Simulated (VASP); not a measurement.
# How PAW data sets and SCF threshold change a VASP run on ScSi

Aim: find what the PAW data sets and SCF threshold change for ScSi, and what they cost. The series runs use PBEsol. The PAW data sets tried: minimal 64: Sc_sv Si; recommended 54: Sc_sv Si; gw 64: Sc_sv_GW Si_GW. The SCF threshold tried: EDIFF = 0.01; EDIFF = 0.001; EDIFF = 1E-04; EDIFF = 1E-05; EDIFF = 1E-06; EDIFF = 1E-08. The start is a computed cell from the Materials Project.

Program: VASP 6.6.1. Level of theory: PBEsol; plane waves and PAW (Sc_sv, Si), in the first sound run; inputs show where later runs differ. Results are calculated unless marked as measured.

## Step 1: Starting point

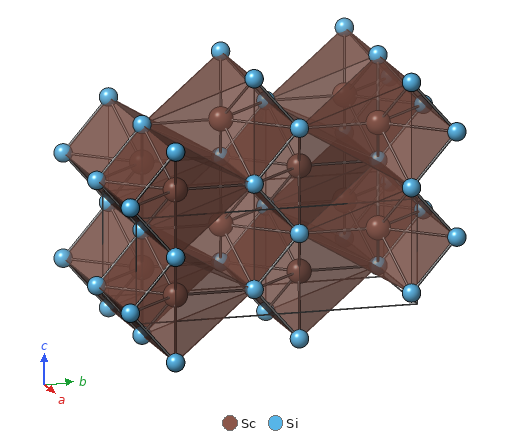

The starting structure, seen slightly off an axis (scandium brown, silicon blue). 1×1×2 cells are drawn. This picture shows the conventional cell, with its axes. Some periodic images of atoms are drawn too.

As a file:

```xyz
4
Lattice="1.9970 -4.9535 0.0000 1.9970 4.9535 0.0000 0.0000 0.0000 3.6674" Properties=species:S:1:pos:R:3 pbc="T T T"
Sc    1.9970    3.5744    0.9169
Sc    1.9970   -3.5744    2.7506
Si    1.9970    0.7981    0.9169
Si    1.9970   -0.7981    2.7506
```

## Step 2: PAW data sets: minimal 64: Sc sv Si

Data sets differ in which electrons are valence and how hard the partial waves are. PBEsol restores the gradient expansion of exchange and is tuned for the cells of solids.

The input, INCAR:

```
SYSTEM = ScSi
PREC = Accurate
ENCUT = 400
EDIFF = 1E-06
NELM = 100
ISMEAR = -1
SIGMA = 0.05
LREAL = .FALSE.
ALGO = Normal
GGA = PS
NBANDS = 21
LASPH = .TRUE.
LORBIT = 11
LWAVE = .FALSE.
LCHARG = .FALSE.
KPAR = 4
ISIF = 2
```

The input, POSCAR:

```
ScSi
1.0
    1.9969585645     -4.9534918553      0.0000000000
    1.9969585645      4.9534918553      0.0000000000
    0.0000000000      0.0000000000      3.6674488900
Sc Si
2 2
Direct
    0.1392070300      0.8607929700      0.2500000000
    0.8607929700      0.1392070300      0.7500000000
    0.4194360600      0.5805639400      0.2500000000
    0.5805639400      0.4194360600      0.7500000000
```

The input, KPOINTS:

```
Automatic mesh
0
Gamma
7 7 7
0 0 0
```

The projector-augmented-wave data sets are Sc_sv and Si (PBE family, release 64).

Run with:

```sh
$ mpirun -np 4 vasp_std
```

The program printed:

```text
[banner, memory and clock lines left out]
running    4 mpi-ranks, on    1 nodes
 distrk:  each k-point on    1 cores,    4 groups
 distr:  one band on    1 cores,    1 groups

 POSCAR found type information on POSCAR ScSi
 POSCAR found :  2 types and       4 ions
|                                                                             |
|               ----> ADVICE to this user running VASP <----                  |
|                                                                             |
|     You enforced a specific xc type in the INCAR file but a different       |
|     [... a line on the potential file left out ...]
|     I HOPE YOU KNOW WHAT YOU ARE DOING!                                     |
|                                                                             |

 LDA part: xc-table for (Slater+PW92), standard interpolation
 POSCAR, INCAR and KPOINTS ok, starting setup
 FFT: planning ... GRIDC
 FFT: planning ... GRID_SOFT
 FFT: planning ... GRID
 WAVECAR not read
 entering main loop
       N       E                     dE             d eps       ncg     rms          rms(c)
DAV:   1     0.356986188543E+03    0.35699E+03   -0.12231E+04  2736   0.117E+03
DAV:   2    -0.833612896182E+01   -0.36532E+03   -0.35813E+03  3696   0.541E+02
DAV:   3    -0.307895779052E+02   -0.22453E+02   -0.21617E+02  4458   0.145E+02
DAV:   4    -0.313276385201E+02   -0.53806E+00   -0.52666E+00  4408   0.182E+01
DAV:   5    -0.313340217268E+02   -0.63832E-02   -0.63633E-02  4315   0.244E+00    0.123E+01
DAV:   6    -0.284200971883E+02    0.29139E+01   -0.10787E+01  3918   0.305E+01    0.415E+00
DAV:   7    -0.283431537494E+02    0.76943E-01   -0.70241E-01  4352   0.722E+00    0.202E+00
DAV:   8    -0.283147300017E+02    0.28424E-01   -0.10700E-01  4059   0.272E+00    0.451E-01
DAV:   9    -0.283109114375E+02    0.38186E-02   -0.34007E-02  3928   0.171E+00    0.204E-01
DAV:  10    -0.283111276750E+02   -0.21624E-03   -0.54869E-03  3875   0.834E-01    0.155E-01
DAV:  11    -0.283108224023E+02    0.30527E-03   -0.19012E-03  3907   0.446E-01    0.345E-02
DAV:  12    -0.283108248186E+02   -0.24163E-05   -0.45706E-05  4283   0.652E-02    0.988E-03
DAV:  13    -0.283108224450E+02    0.23736E-05   -0.69962E-06  3427   0.236E-02    0.547E-03
DAV:  14    -0.283108226280E+02   -0.18294E-06   -0.47326E-07  2304   0.107E-02
   1 F= -.28310823E+02 E0= -.28299754E+02  d E =-.221370E-01
```

Run time: 13 s. Hardware: 4 MPI ranks of Intel Xeon Platinum 8488C (Sapphire Rapids), shared host; peak memory 0.81 GiB.

The logs omit lines about the potential files and the build; timing stands in the text.

Parts of OUTCAR (step 2):

```text
ion  position               nearest neighbor table
   1  0.139  0.861  0.250-   4 2.77   4 2.77   4 2.77   4 2.77   3 2.78   3 2.95   3 2.95   2 3.31
                             2 3.31
   2  0.861  0.139  0.750-   3 2.77   3 2.77   3 2.77   3 2.77   4 2.78   4 2.95   4 2.95   1 3.31
                             1 3.31
   3  0.419  0.581  0.250-   4 2.43   4 2.43   2 2.77   2 2.77   2 2.77   2 2.77   1 2.78   1 2.95
                             1 2.95
   4  0.581  0.419  0.750-   3 2.43   3 2.43   1 2.77   1 2.77   1 2.77   1 2.77   2 2.78   2 2.95
                             2 2.95

  LATTYP: Found a base centered orthorhombic cell.
 ALAT       =     3.9939171290
 B/A-ratio  =     2.4805180955
 C/A-ratio  =     0.9182586347

 Subroutine GETGRP returns: Found  8 space group operations
 (whereof  4 operations were pure point group operations)

The static configuration has the point symmetry C_2h.
 The point group associated with its full space group is D_2h.

 Found     64 irreducible k-points:

   k-points           NKPTS =     64   k-points in BZ     NKDIM =     64   number of bands    NBANDS=     21

   dimension x,y,z NGX =    36 NGY =   36 NGZ =   24
   dimension x,y,z NGXF=    72 NGYF=   72 NGZF=   48

   ENCUT  =  400.0 eV  29.40 Ry    5.42 a.u.   8.71  8.71  5.98*2*pi/ulx,y,z

   NELECT =      30.0000    total number of electrons

 k-points in reciprocal lattice and weights: Automatic mesh
   0.00000000  0.00000000  0.00000000       0.003
   0.14285714  0.00000000  0.00000000       0.012
   0.28571429  0.00000000  0.00000000       0.012
   0.42857143  0.00000000  0.00000000       0.012
   0.14285714  0.14285714  0.00000000       0.006
   0.28571429  0.14285714  0.00000000       0.012
   0.42857143  0.14285714  0.00000000       0.012
  -0.42857143  0.14285714  0.00000000       0.012
  -0.28571429  0.14285714  0.00000000       0.012
[...]
0.42857143  0.42857143  0.42857143       0.012
  -0.42857143  0.42857143  0.42857143       0.012

 average (electrostatic) potential at core
       1 -44.1693       2 -44.1693       3 -82.4446       4 -82.4446

 E-fermi :   6.3142

 k-point     1 :       0.0000    0.0000    0.0000
  band No.  band energies     occupation
    ...
     11       3.0901      2.00000
     12       4.0770      2.00000
     13       4.7449      2.00000
     14       5.1399      2.00000
     15       6.3398      0.74989
     16       6.9951      0.00000
     17       7.7031      0.00000
     18       8.2043      0.00000
     19       8.2299      0.00000
     20       8.7304      0.00000
    ...

 k-point     2 :       0.1429    0.0000    0.0000
  band No.  band energies     occupation
    ...
     10       0.4677      2.00000
     11       2.6884      2.00000
     12       4.0970      2.00000
     13       4.6370      2.00000
     14       5.0457      2.00000
     15       6.6520      0.00233
     16       6.8655      0.00003
     17       7.3308      0.00000
     18       7.7288      0.00000
     19       8.4906      0.00000
    ...

 k-point     3 :       0.2857    0.0000    0.0000
  band No.  band energies     occupation
    ...
     10       0.5702      2.00000
     11       2.0785      2.00000
     12       3.8873      2.00000
     13       4.3786      2.00000
     14       4.6583      2.00000
     15       6.8461      0.00005
     16       6.9502      0.00001
     17       7.5582      0.00000
     18       7.6465      0.00000
     19       7.9459      0.00000
    ...

  Total       -1.4151037     -1.1759667     -1.0284377      0.0000000      0.0000000      0.0000000
  in kB      -31.2481483    -25.9675527    -22.7098351      0.0000000      0.0000000      0.0000000
  external PRESSURE =     -26.6418454 kB  Pullay stress =       0.0000000 kB

  energy-cutoff  :      400.00
  volume of cell :       72.56
      direct lattice vectors                 reciprocal lattice vectors
     1.996958565 -4.953491855  0.000000000     0.250380758 -0.100938896  0.000000000
     1.996958565  4.953491855  0.000000000     0.250380758  0.100938896  0.000000000
     0.000000000  0.000000000  3.667448890     0.000000000  0.000000000  0.272669103

 POSITION                                       TOTAL-FORCE (eV/Angst)
 -----------------------------------------------------------------------------------
      1.99696      3.57437      0.91686         0.000000      0.043089     -0.000000
      1.99696     -3.57437      2.75059         0.000000     -0.043089     -0.000000
      1.99696      0.79815      0.91686         0.000000      0.070166      0.000000
      1.99696     -0.79815      2.75059         0.000000     -0.070166     -0.000000
 -----------------------------------------------------------------------------------
    total drift:                                0.000000      0.000000      0.000000

  FREE ENERGIE OF THE ION-ELECTRON SYSTEM (eV)
  ---------------------------------------------------
  free  energy   TOTEN  =       -28.3108226280 eV

  energy  without entropy=      -28.2886856123  energy(sigma->0) =      -28.29975412

 total charge
# of ion       s       p       d       tot
------------------------------------------
    1        2.184   6.150   1.130   9.465
    2        2.184   6.150   1.130   9.465
    3        0.762   0.931   0.000   1.693
    4        0.762   0.931   0.000   1.693
--------------------------------------------------
tot          5.893  14.162   2.260  22.316

[... 3 further parts left out ...]
```

The k-mesh is coarse for a metal. The PAW data sets were made with PBE, which is usual practice but a small mismatch for other functionals.

This step gave:

```yaml
electronic_steps: 14
electrons: 30
bands: 21
irreducible_k_points: 64
symmetry_operations: 8
free_energy_toten: -28.31 eV
energy_at_zero_smearing: -28.30 eV
fermi_energy: 6.314 eV
pressure: -2.664 GPa
metallic: yes
```

The series starts at -7.0749 eV an atom and -2.66 GPa, after 14 cycles in 13 s.

## Step 3: PAW data sets: recommended 54: Sc sv Si

INCAR is that of step 2.

POSCAR is that of step 2.

KPOINTS is that of step 2.

The projector-augmented-wave data sets are Sc_sv and Si (PBE family, release 54).

Run with:

```sh
$ mpirun -np 4 vasp_std
```

The program printed:

```text
[banner, memory and clock lines left out]
running    4 mpi-ranks, on    1 nodes
[...]
[... a notice as in an earlier step ...]

 LDA part: xc-table for (Slater+PW92), standard interpolation
 POSCAR, INCAR and KPOINTS ok, starting setup
[...]
entering main loop
       N       E                     dE             d eps       ncg     rms          rms(c)
[... 14 cycles as in an earlier step ...]
   1 F= -.28310823E+02 E0= -.28299754E+02  d E =-.221370E-01
```

Run time: 13 s. Hardware: 4 MPI ranks; peak memory 0.8 GiB.

Parts of OUTCAR (step 3):

```text
[... 6 parts as in an earlier step ...]

[... 1 further part left out ...]
[key lines of the parts left out:]
E-fermi :   6.3142
```

With 30 valence electrons the pressure is -2.66 GPa, +0.00 GPa from the first of the series, after 14 cycles in 13 s.

## Step 4: PAW data sets: GW 64: Sc sv GW Si GW

This step: PBEsol; plane waves and PAW (Sc_sv_GW, Si_GW) (VASP 6.6.1).

INCAR, as its differences from that of step 3:

```diff
@@ -2,3 +2,3 @@
 PREC = Accurate
-ENCUT = 400
+ENCUT = 500
 EDIFF = 1E-06
```

POSCAR is that of step 3.

KPOINTS is that of step 3.

The projector-augmented-wave data sets are Sc_sv_GW and Si_GW (PBE family, release 64).

Run with:

```sh
$ mpirun -np 4 vasp_std
```

The program printed:

```text
[... set-up lines as in an earlier step ...]
 entering main loop
       N       E                     dE             d eps       ncg     rms          rms(c)
DAV:   1     0.388283318577E+03    0.38828E+03   -0.13852E+04  3200   0.137E+03
DAV:   2     0.150274737661E+02   -0.37326E+03   -0.36048E+03  5014   0.905E+02
DAV:   3    -0.365775982741E+02   -0.51605E+02   -0.50109E+02  4811   0.272E+02
DAV:   4    -0.388595843068E+02   -0.22820E+01   -0.22315E+01  4848   0.593E+01
[...]
DAV:  13    -0.332361858183E+02   -0.21419E-05   -0.21993E-05  3848   0.442E-02    0.694E-03
DAV:  14    -0.332361825345E+02    0.32838E-05   -0.10448E-05  3840   0.441E-02    0.140E-03
DAV:  15    -0.332361826347E+02   -0.10024E-06   -0.87780E-07  2448   0.220E-02
   1 F= -.33236183E+02 E0= -.33225126E+02  d E =-.221140E-01
```

Wall time 29 s (4 MPI ranks); peak memory 1.1 GiB.

From OUTCAR (step 4):

```text
  Total       -1.5533499     -1.2958227     -1.1511852      0.0000000      0.0000000      0.0000000
  in kB      -34.3008839    -28.6141998    -25.4203318      0.0000000      0.0000000      0.0000000
  external PRESSURE =     -29.4451385 kB  Pullay stress =       0.0000000 kB

 POSITION                                       TOTAL-FORCE (eV/Angst)
 -----------------------------------------------------------------------------------
      1.99696      3.57437      0.91686         0.000000      0.045025      0.000000
      1.99696     -3.57437      2.75059         0.000000     -0.045025     -0.000000
      1.99696      0.79815      0.91686         0.000000      0.077447      0.000000
      1.99696     -0.79815      2.75059         0.000000     -0.077447      0.000000
 -----------------------------------------------------------------------------------
    total drift:                                0.000000      0.000000      0.000000

  FREE ENERGIE OF THE ION-ELECTRON SYSTEM (eV)
  ---------------------------------------------------
  free  energy   TOTEN  =       -33.2361826347 eV

  energy  without entropy=      -33.2140686447  energy(sigma->0) =      -33.22512564

[... 1 part as in an earlier step ...]

[... 2 further parts left out ...]
[key lines of the parts left out:]
E-fermi :   7.6475
```

With 30 valence electrons the pressure is -2.94 GPa, -0.28 GPa from the first of the series, after 15 cycles in 29 s.

## Step 5: The PAW data sets series as a table

This step: convergence of PBEsol results with the datasets; plane waves and PAW (VASP 6.6.1).

Derived from the runs above.

Differences are taken from the run with minimal 64: Sc_sv Si. Results of the series, by row:

```csv
setting,status,pressure (GPa),largest force difference (meV/Å),SCF cycles,wall time (s)
"minimal 64: Sc_sv Si, 400 eV",converged,-2.664,0,14,12.6
"recommended 54: Sc_sv Si, 400 eV",converged,-2.664,0,14,12.8
"gw 64: Sc_sv_GW Si_GW, 500 eV",converged,-2.945,7.281,15,29
```

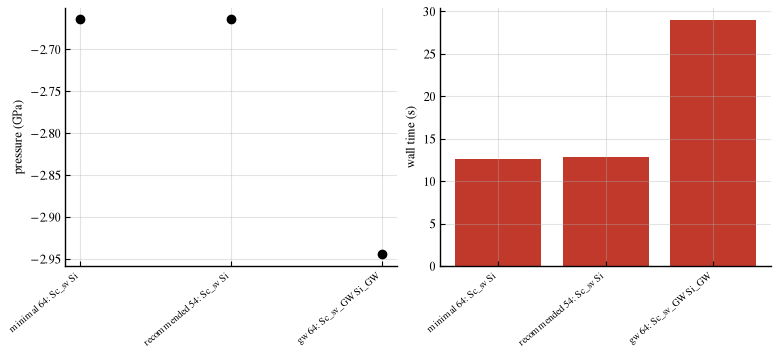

The pressure and the wall time by setting.

## Step 6: SCF threshold: EDIFF = 0.01

This step: PBEsol; plane waves and PAW (Sc_sv, Si) (VASP 6.6.1).

EDIFF stops the electronic loop; forces need it tighter than energies do.

INCAR, as its differences from that of step 4:

```diff
@@ -2,4 +2,4 @@
 PREC = Accurate
-ENCUT = 500
-EDIFF = 1E-06
+ENCUT = 400
+EDIFF = 0.01
 NELM = 100
```

POSCAR is that of step 4.

KPOINTS is that of step 4.

PAW data sets: Sc_sv and Si (PBE family, release 64).

Run with:

```sh
$ mpirun -np 4 vasp_std
```

The program printed:

```text
[... set-up lines as in an earlier step ...]
 entering main loop
       N       E                     dE             d eps       ncg     rms          rms(c)
[... 4 cycles as in an earlier step ...]
DAV:   5    -0.313339210321E+02   -0.62825E-02   -0.62625E-02  3955   0.244E+00    0.123E+01
DAV:   6    -0.284200708520E+02    0.29139E+01   -0.10789E+01  3918   0.305E+01    0.415E+00
DAV:   7    -0.283431571541E+02    0.76914E-01   -0.70229E-01  4368   0.721E+00    0.202E+00
DAV:   8    -0.283146997940E+02    0.28457E-01   -0.10671E-01  3955   0.271E+00    0.450E-01
DAV:   9    -0.283108247470E+02    0.38750E-02   -0.33508E-02  3323   0.173E+00
   1 F= -.28310825E+02 E0= -.28299716E+02  d E =-.222184E-01
```

It took 8.8 s on 4 MPI ranks; peak memory 0.8 GiB; 33 s of CPU time.

From OUTCAR (step 6):

```text
   NELECT =      30.0000    total number of electrons

 E-fermi :   6.3082

 k-point     1 :       0.0000    0.0000    0.0000
  band No.  band energies     occupation
    ...
     11       3.0892      2.00000
     12       4.0763      2.00000
     13       4.7446      2.00000
     14       5.1345      2.00000
     15       6.3337      0.75041
     16       6.9908      0.00000
     17       7.6938      0.00000
     18       8.1919      0.00000
     19       8.2185      0.00000
     20       8.7214      0.00000
    ...

  Total       -1.1045125     -0.8698457     -0.6984618      0.0000000      0.0000000      0.0000000
  in kB      -24.3897100    -19.2078261    -15.4233490      0.0000000      0.0000000      0.0000000
  external PRESSURE =     -19.6736284 kB  Pullay stress =       0.0000000 kB

 POSITION                                       TOTAL-FORCE (eV/Angst)
 -----------------------------------------------------------------------------------
      1.99696      3.57437      0.91686         0.000000      0.006317      0.000000
      1.99696     -3.57437      2.75059         0.000000     -0.006317      0.000000
      1.99696      0.79815      0.91686         0.000000      0.070824      0.000000
      1.99696     -0.79815      2.75059         0.000000     -0.070824     -0.000000
 -----------------------------------------------------------------------------------
    total drift:                                0.000000      0.000000      0.000000

  FREE ENERGIE OF THE ION-ELECTRON SYSTEM (eV)
  ---------------------------------------------------
  free  energy   TOTEN  =       -28.3108247470 eV

  energy  without entropy=      -28.2886063370  energy(sigma->0) =      -28.29971554

[... 9 parts as in an earlier step ...]

[... 8 further parts left out ...]
```

This step gave:

```
electronic steps        : 9
free energy (TOTEN)     : -28.31 eV
energy at zero smearing : -28.30 eV
Fermi energy            : 6.308 eV
pressure                : -1.967 GPa
```

The series starts at -7.0749 eV an atom and -1.97 GPa, after 9 cycles in 8.8 s.

## Step 7: SCF threshold: EDIFF = 0.001

INCAR, as its differences from that of step 6:

```diff
@@ -3,3 +3,3 @@
 ENCUT = 400
-EDIFF = 0.01
+EDIFF = 0.001
 NELM = 100
```

POSCAR is that of step 6.

KPOINTS is that of step 6.

Run with:

```sh
$ mpirun -np 4 vasp_std
```

The program printed:

```text
[... set-up lines as in an earlier step ...]
 entering main loop
       N       E                     dE             d eps       ncg     rms          rms(c)
[... 9 cycles as in an earlier step ...]
DAV:  10    -0.283111161076E+02   -0.20467E-03   -0.53712E-03  3403   0.834E-01
   1 F= -.28311116E+02 E0= -.28300112E+02  d E =-.220077E-01
```

The job ended after 9.4 s (4 MPI ranks; peak memory 0.81 GiB; 34 s of CPU time).

From OUTCAR (step 7):

```text
  Total       -1.8021753     -1.5676109     -1.4596581      0.0000000      0.0000000      0.0000000
  in kB      -39.7954144    -34.6157926    -32.2319917      0.0000000      0.0000000      0.0000000
  external PRESSURE =     -35.5477329 kB  Pullay stress =       0.0000000 kB

 POSITION                                       TOTAL-FORCE (eV/Angst)
 -----------------------------------------------------------------------------------
      1.99696      3.57437      0.91686         0.000000      0.067030     -0.000000
      1.99696     -3.57437      2.75059         0.000000     -0.067030      0.000000
      1.99696      0.79815      0.91686         0.000000      0.063902      0.000000
      1.99696     -0.79815      2.75059         0.000000     -0.063902     -0.000000
 -----------------------------------------------------------------------------------
    total drift:                                0.000000      0.000000      0.000000

  FREE ENERGIE OF THE ION-ELECTRON SYSTEM (eV)
  ---------------------------------------------------
  free  energy   TOTEN  =       -28.3111161076 eV

  energy  without entropy=      -28.2891084319  energy(sigma->0) =      -28.30011227

[... 2 parts as in an earlier step ...]

[... 1 further part left out ...]
[key lines of the parts left out:]
E-fermi :   6.3236
```

Against the run before the energy moves by -0.10 meV an atom and the pressure by -1.59 GPa, after 10 cycles in 9.4 s.

(Part 1 of 2 ends here.)

[Lines on the potential files, build, host, timing and source positions are cut from VASP's logs without a mark.]

[Logs are printed without paths, hosts, clocks, repeated set-up lines and the standing remarks that a program may print on its own settings, such as how far it seeks lower states.]

[Hosts, paths, dates, database ids (printed as entryN), source tags and the programs' standing remarks are cut or masked in the printed files.]

[A measured line is paired with the nearest computed mode of its activity, which favours agreement.]

[In band tables of VASP the shares of atoms and orbitals are scaled to a sum of 1 inside the atoms' spheres.]
